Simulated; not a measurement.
# NbCl₄F: one molecule under many settings

Aim: run NbCl₄F under a spread of inputs, and see what each costs and gives.

Program: an electronic-structure code, Gaussian basis. Level of theory: the settings change from run to run. These are calculated values, not measurements.

### 1 The relaxed structure

The structure was relaxed beforehand with PBE0-D4 in a triple-zeta def2 set. Nb takes a core potential in def2 sets; no spin-orbit term is included.

SMILES `[F][Nb]([Cl])([Cl])([Cl])[Cl]`, 6 atoms, charge 0, spin multiplicity 1.

Atoms are counted from 1 here; the program's logs count them from 0.

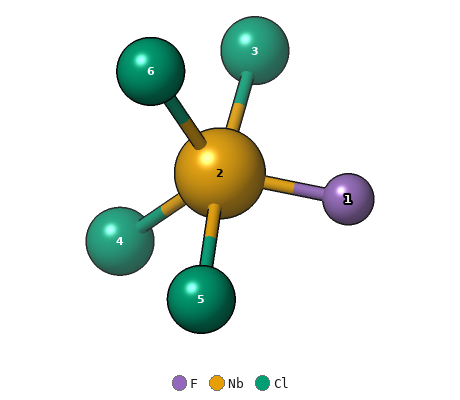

The structure; fluorine purple, niobium amber, chlorine teal; atoms are numbered from 1 in the order of the file.

### 2 HF/def2-mTZVPP

Options: multiplicity 3, the search for lower states set to light.

in.yaml

```yaml
crystal:
  periodic: [false, false, false]
  atoms:
    - {symbol: F, position_ang: [-0.844438, 0.129004, -1.694471]}
    - {symbol: Nb, position_ang: [-0.019121, -0.006403, -0.059522]}
    - {symbol: Cl, position_ang: [-2.056078, -0.707837, 0.779461]}
    - {symbol: Cl, position_ang: [0.989007, -1.903778, 0.632567]}
    - {symbol: Cl, position_ang: [1.912681, 0.713005, -1.106270]}
    - {symbol: Cl, position_ang: [0.060148, 1.712009, 1.402134]}
basis:
  gaussian: {orbitals: def2-mTZVPP}
magnetization: {spin_polarized: true, initial_magnetization: 2}
hamiltonian: {xc: {name: HF}}
scf: {lower_state_search: light}
output: {forces: true}
```

On the command line:

```console
$ dft run in.yaml --threads 4 --pin off --events-out ev --progress --plain --max-ram 11315MiB
```

Standard output (excerpt; [...] marks lines left out):

```text
Functional definition: HF
  name "HF"
  cite "Fock, Z. Phys. 61, 126 (1930) doi:10.1007/BF01340294"
  parent pbe
[...]
1553 factors; integrals over basis functions are off by at most 2.0e-4 eV
[...]
mean field -54260.55865860 eV, -1994.0387515760 hartree, gradient 2.4e-6 eV, S^2 2.016084; 7 other end points of the search recorded, 0 dependent functions left out
[...]
reference -54260.55865860 eV, -1994.0387515760 hartree; 46, 44 occupied and 119, 121 virtual orbitals, 1553 factors
Total energy: -54260.55865860 eV, -1994.0387515760 hartree
Atom 0 at    -0.844438     0.129004    -1.694471 Å, force    -0.972306    -0.144269    -0.495485 eV/Å
Atom 1 at    -0.019121    -0.006403    -0.059522 Å, force     4.339860     1.803218    -3.242152 eV/Å
Atom 2 at    -2.056078    -0.707837     0.779461 Å, force    -4.281692    -1.533963     2.049750 eV/Å
Atom 3 at     0.989007    -1.903778     0.632567 Å, force     0.208932    -1.726069     0.826028 eV/Å
Atom 4 at     1.912681     0.713005    -1.106270 Å, force     1.239920     0.441501    -0.578768 eV/Å
Atom 5 at     0.060148     1.712009     1.402134 Å, force    -0.534713     1.159582     1.440628 eV/Å
Dipole moment:    -1.129157    -0.394049     0.489549 e Å
```

It took 80 s on 4 threads of Arm Neoverse V1, shared host; peak memory 0.8 GiB.

Largest force 5.709 eV/Å, dipole 6.21 D, ⟨S²⟩ 2.016.

### 3 LC-wPBE/def2-TZVPD

Set apart from the defaults: multiplicity 3, atoms shaken by 0.15 Å, a point charge of -1.00 e beside it.

in.yaml

```yaml
crystal:
  periodic: [false, false, false]
  atoms:
    - {symbol: F, position_ang: [-1.015331, 0.050942, -1.755137]}
    - {symbol: Nb, position_ang: [-0.047485, -0.086637, -0.343993]}
    - {symbol: Cl, position_ang: [-2.288720, -0.776434, 0.722242]}
    - {symbol: Cl, position_ang: [1.167727, -1.709277, 0.765316]}
    - {symbol: Cl, position_ang: [1.810017, 1.008173, -1.011096]}
    - {symbol: Cl, position_ang: [0.076569, 1.509724, 1.388214]}
basis:
  gaussian: {orbitals: def2-TZVPD, point_charges: [{charge: -1.00, position_ang: [6.445, 0.002, -0.530]}]}
magnetization: {spin_polarized: true, initial_magnetization: 2}
hamiltonian: {xc: {name: LC-wPBE}}
output: {forces: true}
```

Launched as before.

Standard output (excerpt; [...] marks lines left out):

```text
Functional definition: LC-wPBE
  name "LC-wPBE"
  cite "Vydrov & Scuseria, J. Chem. Phys. 125, 234109 (2006) doi:10.1063/1.2409292"
  cite "Heyd & Scuseria, J. Chem. Phys. 120, 7274 (2004) doi:10.1063/1.1668634"
  cite "Ernzerhof & Perdew, J. Chem. Phys. 109, 3313 (1998) doi:10.1063/1.476928"
  cite "Perdew, Burke & Ernzerhof, Phys. Rev. Lett. 77, 3865 (1996) doi:10.1103/PhysRevLett.77.3865"
  parent pbe
[...]
1635 factors; their error is unknown
515 factors; integrals over basis functions are off by at most 3.5e-5 eV
[...]
mean field -54350.13645845 eV, -1997.3306750023 hartree, gradient 2.2e-5 eV, S^2 2.013708; 6 other end points of the search recorded, 0 dependent functions left out
[...]
reference -54350.13645846 eV, -1997.3306750029 hartree; 46, 44 occupied and 218, 220 virtual orbitals, 1635 factors
Total energy: -54350.13645846 eV, -1997.3306750029 hartree
Atom 0 at    -1.015331     0.050942    -1.755137 Å, force    -2.334657     0.408740    -4.367813 eV/Å
Atom 1 at    -0.047485    -0.086637    -0.343993 Å, force     0.589626    -2.195682     5.624903 eV/Å
Atom 2 at    -2.288720    -0.776434     0.722242 Å, force     1.011541     0.400968    -0.081460 eV/Å
Atom 3 at     1.167727    -1.709277     0.765316 Å, force    -0.404953     0.007769    -0.587607 eV/Å
Atom 4 at     1.810017     1.008173    -1.011096 Å, force     1.213448     1.072497    -0.237243 eV/Å
Atom 5 at     0.076569     1.509724     1.388214 Å, force    -0.012078     0.274849    -0.334052 eV/Å
Dipole moment:     0.797764     0.543316    -0.298238 e Å
```

Run time: 44 s. Hardware: 4 threads of Arm Neoverse V1, shared host; peak memory 1.6 GiB.

Largest force 6.067 eV/Å, dipole 4.85 D, ⟨S²⟩ 2.014.

### 4 BHLYP/def2-TZVPD

Set apart from the defaults: charge -1, multiplicity 2, finite nuclei, D3(BJ) dispersion.

in.yaml

```yaml
crystal:
  periodic: [false, false, false]
  atoms:
    - {symbol: F, position_ang: [-0.844438, 0.129004, -1.694471]}
    - {symbol: Nb, position_ang: [-0.019121, -0.006403, -0.059522]}
    - {symbol: Cl, position_ang: [-2.056078, -0.707837, 0.779461]}
    - {symbol: Cl, position_ang: [0.989007, -1.903778, 0.632567]}
    - {symbol: Cl, position_ang: [1.912681, 0.713005, -1.106270]}
    - {symbol: Cl, position_ang: [0.060148, 1.712009, 1.402134]}
basis:
  gaussian: {orbitals: def2-TZVPD, nuclear_model: gaussian}
total_charge: -1
magnetization: {spin_polarized: true, initial_magnetization: 1}
hamiltonian: {xc: {name: BHLYP}, dispersion: d3bj}
```

Launched as before.

Standard output:

```text
Functional definition: BHLYP
  name "BHLYP"
  cite "Becke, J. Chem. Phys. 98, 1372 (1993) doi:10.1063/1.464304"
  cite "Becke, Phys. Rev. A 38, 3098 (1988) doi:10.1103/PhysRevA.38.3098"
  cite "Lee, Yang & Parr, Phys. Rev. B 37, 785 (1988) doi:10.1103/PhysRevB.37.785"
  parameter a = 0.5
  exchange = (1 - a)*b88_x + a*exact_x
  correlation = lyp_c
1971 factors; their error is unknown
mean field evaluation 1: about -54364.6925 eV, gradient 2.4e1 eV
mean field evaluation 2: about -54358.2853 eV, gradient 4.8e1 eV
mean field evaluation 4: about -54367.3907 eV, gradient 1.2e0 eV
mean field evaluation 8: about -54367.3988 eV, gradient 4.2e-2 eV
mean field evaluation 16: about -54367.6996 eV, gradient 4.9e-4 eV
mean field evaluation 32: about -54367.6996 eV, gradient 4.4e-5 eV
mean field -54367.69956936 eV, -1997.9761074236 hartree, gradient 1.4e-5 eV, S^2 0.753520; 6 other end points of the search recorded, 0 dependent functions left out
reference -54367.69977873 eV, -1997.9761151179 hartree; 46, 45 occupied and 218, 219 virtual orbitals, 1971 factors
Total energy: -54368.22629909 eV, -1997.9954643841 hartree
```

Run time: 60 s. Hardware: 4 threads of Arm Neoverse V1, shared host; peak memory 2.2 GiB.

⟨S²⟩ 0.754.

### 5 B97/x2c-TZVPPall

This run has high accuracy.

Changes to in.yaml since step 4:

```diff
@@ -10,5 +10,5 @@
 basis:
-  gaussian: {orbitals: def2-TZVPD, nuclear_model: gaussian}
-total_charge: -1
-magnetization: {spin_polarized: true, initial_magnetization: 1}
-hamiltonian: {xc: {name: BHLYP}, dispersion: d3bj}
+  gaussian: {orbitals: x2c-TZVPPall}
+hamiltonian: {xc: {name: B97}}
+accuracy: high
+output: {forces: true}
```

Launched as before.

Standard output (excerpt; [...] marks lines left out):

```text
Functional definition: B97
  name "B97"
  cite "Becke, J. Chem. Phys. 107, 8554 (1997) doi:10.1063/1.475007"
[...]
      + integral(e_c_pw_opposite_spin*poly(b97_u_opposite, cos0, cos1, cos2))
4436 factors; integrals over basis functions are off by at most 3.8e-8 eV
[...]
mean field -156898.97168935 eV, -5765.9308596410 hartree, gradient 9.9e-8 eV, S^2 0.000000; 0 other end points of the search recorded, 0 dependent functions left out
[...]
reference -156898.97169318 eV, -5765.9308597816 hartree; 59, 59 occupied and 219, 219 virtual orbitals, 4436 factors
Total energy: -156898.97169318 eV, -5765.9308597816 hartree
Relativity: scalar
Atom 0 at    -0.844438     0.129004    -1.694471 Å, force    -0.137852     0.022755    -0.273014 eV/Å
Atom 1 at    -0.019121    -0.006403    -0.059522 Å, force    -0.006954     0.001148    -0.013675 eV/Å
Atom 2 at    -2.056078    -0.707837     0.779461 Å, force    -0.277556    -0.094659     0.109295 eV/Å
Atom 3 at     0.989007    -1.903778     0.632567 Å, force     0.155091    -0.299623     0.100715 eV/Å
Atom 4 at     1.912681     0.713005    -1.106270 Å, force     0.259204     0.097571    -0.145738 eV/Å
Atom 5 at     0.060148     1.712009     1.402134 Å, force     0.008066     0.272808     0.222417 eV/Å
Dipole moment:     0.064957    -0.010871     0.128506 e Å
```

Run time: 82 s. Hardware: 4 threads of Arm Neoverse V1, shared host; peak memory 2.7 GiB.

Largest force 0.352 eV/Å, dipole 0.69 D.

### 6 r2SCAN/def2-TZVPD

Set apart from the defaults: atoms shaken by 0.15 Å, D3(BJ) dispersion.

in.yaml

```yaml
crystal:
  periodic: [false, false, false]
  atoms:
    - {symbol: F, position_ang: [-0.821342, -0.025703, -1.816170]}
    - {symbol: Nb, position_ang: [-0.033784, 0.224246, 0.095807]}
    - {symbol: Cl, position_ang: [-2.078847, -0.745917, 0.958039]}
    - {symbol: Cl, position_ang: [0.855110, -1.874841, 0.680305]}
    - {symbol: Cl, position_ang: [2.034547, 0.866556, -1.317630]}
    - {symbol: Cl, position_ang: [-0.090383, 1.601314, 1.249081]}
basis:
  gaussian: {orbitals: def2-TZVPD}
hamiltonian: {xc: {name: r2SCAN}, dispersion: d3bj}
output: {forces: true}
```

Launched as before.

Standard output (excerpt; [...] marks lines left out):

```text
Warning: the engine holds no damping parameters fitted to this dispersion correction and functional, so the run takes those fitted to r2scan beside the three-body term, which d3bj leaves out (hamiltonian.dispersion, under Limitations)
Functional definition: r2SCAN
  name "r2SCAN"
  cite "Furness, Kaplan, Ning, Perdew & Sun, J. Phys. Chem. Lett. 11, 8208 (2020) doi:10.1021/acs.jpclett.0c02405"
  cite "Furness, Kaplan, Ning, Perdew & Sun, J. Phys. Chem. Lett. 11, 9248 (2020) doi:10.1021/acs.jpclett.0c03077"
  parent r2scan
[...]
1635 factors; their error is unknown
[...]
mean field -54360.82667818 eV, -1997.7235333313 hartree, gradient 2.3e-5 eV, S^2 0.000000; 0 other end points of the search recorded, 0 dependent functions left out
[...]
reference -54360.82671533 eV, -1997.7235346967 hartree; 45, 45 occupied and 219, 219 virtual orbitals, 1635 factors
Total energy: -54360.90568652 eV, -1997.7264368344 hartree
Atom 0 at    -0.821342    -0.025703    -1.816170 Å, force     0.790641     0.957795     3.134297 eV/Å
Atom 1 at    -0.033784     0.224246     0.095807 Å, force     0.385699   -20.384613   -18.782034 eV/Å
Atom 2 at    -2.078847    -0.745917     0.958039 Å, force     0.587146     0.818383    -0.517006 eV/Å
Atom 3 at     0.855110    -1.874841     0.680305 Å, force     0.281022     1.282219     0.119014 eV/Å
Atom 4 at     2.034547     0.866556    -1.317630 Å, force    -1.661908    -0.321239     1.543626 eV/Å
Atom 5 at    -0.090383     1.601314     1.249081 Å, force    -0.382601    17.647456    14.502103 eV/Å
Dipole moment:    -0.053130     0.638133     0.874235 e Å
```

Run time: 11 s. Hardware: 4 threads of Arm Neoverse V1, shared host; peak memory 0.54 GiB.

Largest force 27.721 eV/Å, dipole 5.21 D.

### 7 MP2/ANO-RCC-VTZP

Set apart from the defaults: correlated electrons set to outside_noble_gas.

in.yaml

```yaml
crystal:
  periodic: [false, false, false]
  atoms:
    - {symbol: F, position_ang: [-0.844438, 0.129004, -1.694471]}
    - {symbol: Nb, position_ang: [-0.019121, -0.006403, -0.059522]}
    - {symbol: Cl, position_ang: [-2.056078, -0.707837, 0.779461]}
    - {symbol: Cl, position_ang: [0.989007, -1.903778, 0.632567]}
    - {symbol: Cl, position_ang: [1.912681, 0.713005, -1.106270]}
    - {symbol: Cl, position_ang: [0.060148, 1.712009, 1.402134]}
basis:
  gaussian: {orbitals: ANO-RCC-VTZP}
hamiltonian: {xc: {name: HF}}
correlation: {method: mp2, electrons: outside_noble_gas}
```

The command is unchanged.

Standard output:

```text
Functional definition: HF
  name "HF"
  cite "Fock, Z. Phys. 61, 126 (1930) doi:10.1007/BF01340294"
  parent pbe
  exchange = exact_x
  correlation = 0
1565 factors; integrals over basis functions are off by at most 7.4e-4 eV
mean field evaluation 1: about -156752.0478 eV, gradient 5.5e1 eV
mean field evaluation 2: about -156752.3385 eV, gradient 5.6e1 eV
mean field evaluation 4: about -156759.0906 eV, gradient 4.3e0 eV
mean field evaluation 8: about -156759.1700 eV, gradient 9.1e-1 eV
mean field evaluation 16: about -156759.1745 eV, gradient 5.1e-6 eV
mean field -156759.17448328 eV, -5760.7934070759 hartree, gradient 5.1e-6 eV, S^2 0.000000; 0 other end points of the search recorded, 0 dependent functions left out
39 core orbitals not correlated: weight in the atoms' cores, before any rotation towards them, 0.943 or more for the frozen orbitals, at most 0.052 for the correlated occupied ones
reference -156759.17448328 eV, -5760.7934070759 hartree; 20, 20 occupied and 175, 175 virtual orbitals, 1565 factors
second order -33.03797220 eV of doubles, -0.00000000 eV of singles
Total energy: -156792.21245548 eV, -5762.0075301602 hartree
Relativity: scalar
```

Wall time 14 s (4 threads of Arm Neoverse V1, shared host); peak memory 0.88 GiB.

### 8 PBE/ANO-RCC-VTZP

This run has atoms shaken by 0.08 Å, the search for lower states set to off.

in.yaml

```yaml
crystal:
  periodic: [false, false, false]
  atoms:
    - {symbol: F, position_ang: [-0.824602, 0.170555, -1.868888]}
    - {symbol: Nb, position_ang: [-0.112949, 0.035289, -0.129040]}
    - {symbol: Cl, position_ang: [-2.073790, -0.768143, 0.756524]}
    - {symbol: Cl, position_ang: [0.931094, -1.858099, 0.791184]}
    - {symbol: Cl, position_ang: [2.013728, 0.786258, -1.086143]}
    - {symbol: Cl, position_ang: [-0.147575, 1.718965, 1.343644]}
basis:
  gaussian: {orbitals: ANO-RCC-VTZP}
hamiltonian: {xc: {name: PBE}}
scf: {lower_state_search: off}
output: {forces: true}
```

The command is unchanged.

Standard output (excerpt; [...] marks lines left out):

```text
Functional definition: PBE
  name "PBE"
  cite "Perdew, Burke & Ernzerhof, Phys. Rev. Lett. 77, 3865 (1996) doi:10.1103/PhysRevLett.77.3865"
  parent pbe
[...]
2111 factors; their error is unknown
[...]
mean field -156876.50175617 eV, -5765.1051048271 hartree, gradient 3.5e-6 eV, S^2 0.000000; 0 other end points of the search recorded, 0 dependent functions left out
[...]
reference -156876.50182995 eV, -5765.1051075385 hartree; 59, 59 occupied and 175, 175 virtual orbitals, 2111 factors
Total energy: -156876.50182995 eV, -5765.1051075385 hartree
Relativity: scalar
Atom 0 at    -0.824602     0.170555    -1.868888 Å, force     0.130299    -0.087280     0.842605 eV/Å
Atom 1 at    -0.112949     0.035289    -0.129040 Å, force     1.470946    -0.716922    -0.756636 eV/Å
Atom 2 at    -2.073790    -0.768143     0.756524 Å, force    -0.418293    -0.074952    -0.234449 eV/Å
Atom 3 at     0.931094    -1.858099     0.791184 Å, force    -0.200015     0.752893    -0.534682 eV/Å
Atom 4 at     2.013728     0.786258    -1.086143 Å, force    -1.073717    -0.421896     0.509866 eV/Å
Atom 5 at    -0.147575     1.718965     1.343644 Å, force     0.090780     0.548157     0.173296 eV/Å
Dipole moment:    -0.182871     0.048652     0.210823 e Å
Checks for a lower state left out: stability, starts, cluster_reference, orbital_swaps, neighbouring_geometries, increment
```

It took 8 s on 4 threads of Arm Neoverse V1, shared host; peak memory 0.69 GiB.

Largest force 1.803 eV/Å, dipole 1.36 D.

### 9 BHLYP/STO-3G

Options: a grid of angular degree 11, the search for lower states set to off.

in.yaml

```yaml
crystal:
  periodic: [false, false, false]
  atoms:
    - {symbol: F, position_ang: [-0.844438, 0.129004, -1.694471]}
    - {symbol: Nb, position_ang: [-0.019121, -0.006403, -0.059522]}
    - {symbol: Cl, position_ang: [-2.056078, -0.707837, 0.779461]}
    - {symbol: Cl, position_ang: [0.989007, -1.903778, 0.632567]}
    - {symbol: Cl, position_ang: [1.912681, 0.713005, -1.106270]}
    - {symbol: Cl, position_ang: [0.060148, 1.712009, 1.402134]}
basis:
  gaussian: {orbitals: STO-3G, final_grid: {core_spheres: 5, valence_spheres: 4, degree: 11}}
hamiltonian: {xc: {name: BHLYP}}
scf: {lower_state_search: off}
```

The command is unchanged.

Standard output (excerpt; [...] marks lines left out):

```text
Functional definition: BHLYP
  name "BHLYP"
  cite "Becke, J. Chem. Phys. 98, 1372 (1993) doi:10.1063/1.464304"
  cite "Becke, Phys. Rev. A 38, 3098 (1988) doi:10.1103/PhysRevA.38.3098"
  cite "Lee, Yang & Parr, Phys. Rev. B 37, 785 (1988) doi:10.1103/PhysRevB.37.785"
[...]
811 factors; integrals over basis functions are off by at most 1.3e-4 eV
[...]
mean field -153403.54574805 eV, -5637.4763255830 hartree, gradient 5.1e-6 eV, S^2 0.000000; 0 other end points of the search recorded, 0 dependent functions left out
reference -153403.54594936 eV, -5637.4763329811 hartree; 59, 59 occupied and 9, 9 virtual orbitals, 811 factors
Total energy: -153403.54594936 eV, -5637.4763329811 hartree
Checks for a lower state left out: stability, starts, cluster_reference, orbital_swaps, neighbouring_geometries, increment
```

Wall time 0.5 s (4 threads of Arm Neoverse V1, shared host).

### 10 All runs side by side

```tsv
level	charge	multiplicity	geometry	functions	energy (eV)	time
HF/def2-mTZVPP	0	3	relaxed	165	-54260.559	80 s
LC-wPBE/def2-TZVPD	0	3	shaken, point charge	264	-54350.136	44 s
BHLYP/def2-TZVPD	-1	2	relaxed	264	-54368.226	60 s
B97/x2c-TZVPPall	0	1	relaxed	278	-156898.972	82 s
r2SCAN/def2-TZVPD	0	1	shaken	264	-54360.906	11 s
MP2/ANO-RCC-VTZP	0	1	relaxed	234	-156792.212	14 s
PBE/ANO-RCC-VTZP	0	1	shaken	234	-156876.502	8 s
BHLYP/STO-3G	0	1	relaxed	68	-153403.546	0.5 s
```

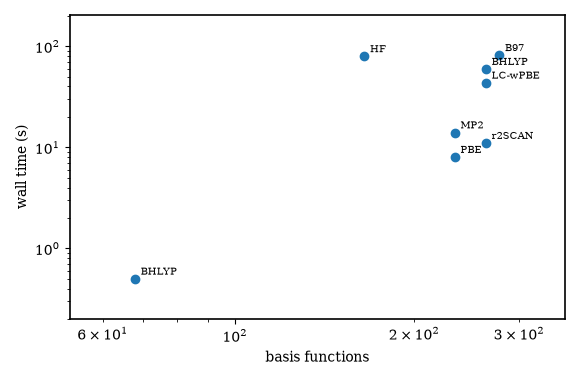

Wall time against the number of basis functions (shared host).

### 11 Summary of results

```
                                         quantity                   value
                                             runs                       8
                                         quickest     BHLYP/STO-3G, 0.5 s
                                          slowest  B97/x2c-TZVPPall, 82 s
spread of total energies, same state and geometry               3495.4 eV
```

In words: B97/x2c-TZVPPall took 163 times as long as BHLYP/STO-3G. The jobs differ in tasks and options as well as level. The totals spread over 3495 eV; they can't be compared across methods or bases. Some of these runs are scalar-relativistic and others not, which shifts the totals of all-electron atoms past neon by several eV an atom and more; core potentials, where a basis has them, take the core out of the total altogether. At the PBE0-D4/def2-TZVP geometry and in the same state, the sound runs without point charges leave forces up to 0.35 eV/Å (B97/x2c-TZVPPall), against 27.7 eV/Å where the atoms were moved.
